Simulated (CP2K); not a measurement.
# CO (carbon monoxide) at PM3

What is the vertical ionisation energy of CO (carbon monoxide) at PM3? 

The results are computed with CP2K 2026.2.

8 further runs of the same task are left out: 8 that didn't finish.

**The experiment to reproduce.**

NIST CCCBDB quotes, for the gas: vertical ionisation energy 14.01 eV; dipole moment 0.11 D.

The results are compared with them further down.

## 1. The structure to begin with

The species is CO (2 atoms), meant as a singlet with charge 0. As SMILES, `[C-]#[O+]`. The shape is that of a PBE0-D4/def2-TZVP optimisation.

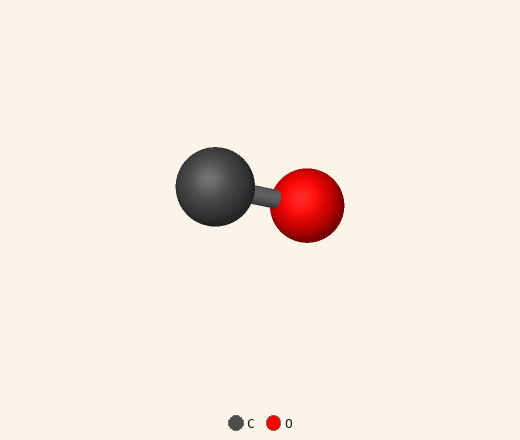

Viewed from a chosen angle; carbon dark grey, oxygen red.

## 2. The energy at PM3

The input, mol.inp:

```
&GLOBAL
    PROJECT_NAME mol
    RUN_TYPE ENERGY
    PRINT_LEVEL MEDIUM
&END GLOBAL
&FORCE_EVAL
    METHOD QUICKSTEP
    &DFT
        &QS
            METHOD PM3
            EPS_DEFAULT 1.0E-10
            &SE
                &COULOMB
                    CUTOFF [angstrom] 50
                    RC_RANGE [angstrom] 0
                &END COULOMB
                &EXCHANGE
                    CUTOFF [angstrom] 50
                    RC_RANGE [angstrom] 0
                &END EXCHANGE
            &END SE
        &END QS
        # no periodic images
        &POISSON
            PERIODIC NONE
            POISSON_SOLVER ANALYTIC
        &END POISSON
        # SCF settings
        &SCF
            SCF_GUESS ATOMIC
            EPS_SCF 1.0E-07
            MAX_SCF 80
            ADDED_MOS 2
            &DIAGONALIZATION
                ALGORITHM STANDARD
            &END DIAGONALIZATION
            &MIXING
                METHOD DIRECT_P_MIXING
                ALPHA 0.4
            &END MIXING
        &END SCF
        # extra output
        &PRINT
            &MOMENTS
                PERIODIC F
                REFERENCE COM
                MAX_MOMENT 1
            &END MOMENTS
            &MO ON
                ENERGIES T
                OCCUPATION_NUMBERS T
                NDIGITS 6
                &EACH
                    QS_SCF 0
                &END EACH
                ADD_LAST NUMERIC
            &END MO
            &HIRSHFELD OFF
            &END HIRSHFELD
        &END PRINT
    &END DFT
    # structure
    &SUBSYS
        &CELL
            ABC 13 12.3 12.5
            PERIODIC NONE
        &END CELL
        &COORD
            C      0.479900    -0.155100     0.247200
            O     -0.479900     0.155100    -0.247200
        &END COORD
        &TOPOLOGY
            &CENTER_COORDINATES
            &END CENTER_COORDINATES
        &END TOPOLOGY
    &END SUBSYS
&END FORCE_EVAL
```

On the command line:

```sh
$ OMP_NUM_THREADS=1 cp2k.psmp -i mol.inp > mol.out 2>&1
```

Log:

```text
CP2K| version string:                                       CP2K version 2026.2
[...]
 GLOBAL| Method name                                                        CP2K
[...]
 GLOBAL| Run type                                                         ENERGY
[...]
                             - Atoms:                                          2
[...]
                             - Spherical basis functions:                      8
[...]
 Number of electrons:                                                         10
[...]
     1 P_Mix/Diag. 0.40E+00    0.0     0.86450230       -12.7177678890 -1.27E+01
[...]
    13 DIIS/Diag.  0.19E-07    0.0     0.00000002       -15.1191657251 -5.27E-12
  *** SCF run converged in    13 steps ***
  Core-core repulsion energy [eV]:                            237.67858256468577
  Core Hamiltonian energy [eV]:                              -664.95705643638269
  Two-electron integral energy [eV]:                           31.73010347084772
  Electronic energy [eV]:                                    -649.09200470095880
  Total energy [eV]:                                         -411.41342213627303
  Atomic reference energy [eV]:                               410.56533716610357
  Heat of formation [kcal/mol]:                               -19.55730556962873
[...]
 SE_DIPOLE| Moment [Debye]          0.21532353      -0.06959091       0.11091472
 SE_DIPOLE| Derivative [a.u.]       0.00000000       0.00000000       0.00000000
 ENERGY| Total FORCE_EVAL ( QS ) energy [hartree]            -15.119165725088520
[...]
```

Run time: 1.1 s. Hardware: 1 thread of Intel Xeon Platinum 8259CL at 2.50GHz (Skylake/Cascade Lake), shared host; peak memory 0.19 GiB.

## 3. The doublet cation, same level

The input, mol.inp:

```
&GLOBAL
  PROJECT_NAME mol
  RUN_TYPE ENERGY
  PRINT_LEVEL MEDIUM
&END GLOBAL

&FORCE_EVAL
  METHOD QS
  &DFT
    CHARGE 1
    MULTIPLICITY 2
    SPIN_POLARIZED T
    &QS
      METHOD PM3
      EPS_DEFAULT 1.0E-10
      &SE
        &COULOMB
          CUTOFF [angstrom] 50
          RC_RANGE [angstrom] 0
        &END COULOMB
        &EXCHANGE
          CUTOFF [angstrom] 50
          RC_RANGE [angstrom] 0
        &END EXCHANGE
      &END SE
    &END QS
    &POISSON
      PERIODIC NONE
      POISSON_SOLVER ANALYTIC
    &END POISSON
    &SCF
      SCF_GUESS ATOMIC
      EPS_SCF 1.0E-07
      MAX_SCF 80
      ADDED_MOS 2
      &DIAGONALIZATION
        ALGORITHM STANDARD
      &END DIAGONALIZATION
      &MIXING
        METHOD DIRECT_P_MIXING
        ALPHA 0.4
      &END MIXING
    &END SCF
    &PRINT
      &MOMENTS
        PERIODIC F
        REFERENCE COM
        MAX_MOMENT 1
      &END MOMENTS
      &MO ON
        ENERGIES T
        OCCUPATION_NUMBERS T
        NDIGITS 6
        &EACH
          QS_SCF 0
        &END EACH
        ADD_LAST NUMERIC
      &END MO
      &HIRSHFELD OFF
      &END HIRSHFELD
    &END PRINT
  &END DFT
  &SUBSYS
    &CELL
      ABC 13 12.3 12.5
      PERIODIC NONE
    &END CELL
    &COORD
      C      0.479900    -0.155100     0.247200
      O     -0.479900     0.155100    -0.247200
    &END COORD
    &TOPOLOGY
      &CENTER_COORDINATES
      &END CENTER_COORDINATES
    &END TOPOLOGY
  &END SUBSYS
&END FORCE_EVAL
```

On the command line:

```sh
$ OMP_NUM_THREADS=1 cp2k.psmp mol.inp > mol.out
```

Log:

```text
CP2K| version string:                                       CP2K version 2026.2
[...]
 GLOBAL| Method name                                                        CP2K
[...]
 GLOBAL| Run type                                                         ENERGY
[...]
                             - Atoms:                                          2
[...]
                             - Spherical basis functions:                      8
[...]
 Number of electrons:                                                          5
[...]
     1 P_Mix/Diag. 0.40E+00    0.0     0.52560864       -12.1260975748 -1.21E+01
[...]
    20 DIIS/Diag.  0.32E-07    0.0     0.00000008       -14.6470798961 -5.51E-14
  *** SCF run converged in    20 steps ***
  Core-core repulsion energy [eV]:                            237.67858256468577
  Core Hamiltonian energy [eV]:                              -612.66952401912124
  Two-electron integral energy [eV]:                          -47.15274395137408
  Electronic energy [eV]:                                    -636.24589599480828
  Total energy [eV]:                                         -398.56731343012251
  Atomic reference energy [eV]:                               410.56533716610357
  Heat of formation [kcal/mol]:                               276.68102217323622
[...]
 SE_DIPOLE| Moment [Debye]         -2.35352138       0.76064006      -1.21231608
 SE_DIPOLE| Derivative [a.u.]       0.00000000       0.00000000       0.00000000
 ENERGY| Total FORCE_EVAL ( QS ) energy [hartree]            -14.647079896088854
[...]
```

Run time: 1.2 s. Hardware: 1 thread of Intel Xeon Platinum 8259CL at 2.50GHz (Skylake/Cascade Lake), shared host; peak memory 0.19 GiB.

## 4. Outcome

Level: PM3.

```
                                          quantity           value
                          singlet CO: total energy    -15.11917 Eh
                         singlet CO: dipole moment          0.25 D
                           singlet CO: HOMO energy       -13.00 eV
                           singlet CO: LUMO energy         1.08 eV
                         singlet CO: HOMO–LUMO gap        14.08 eV
                     singlet CO: heat of formation  -19.6 kcal/mol
                      doublet cation: total energy    -14.64708 Eh
doublet cation: HOMO energy (highest over α and β)       -23.96 eV
 doublet cation: LUMO energy (lowest over α and β)       -12.69 eV
                 doublet cation: heat of formation  276.7 kcal/mol
vertical ionisation energy (to the doublet cation)       12.846 eV
```

In words: The vertical ionisation energy comes to 12.85 eV (296 kcal/mol). The measured vertical value is 14.01 eV (NIST CCCBDB): this level is 1.16 eV (8 %) too low. The measured dipole moment is 0.11 D (NIST CCCBDB); the computed value is 0.14 D (129 %) too high.
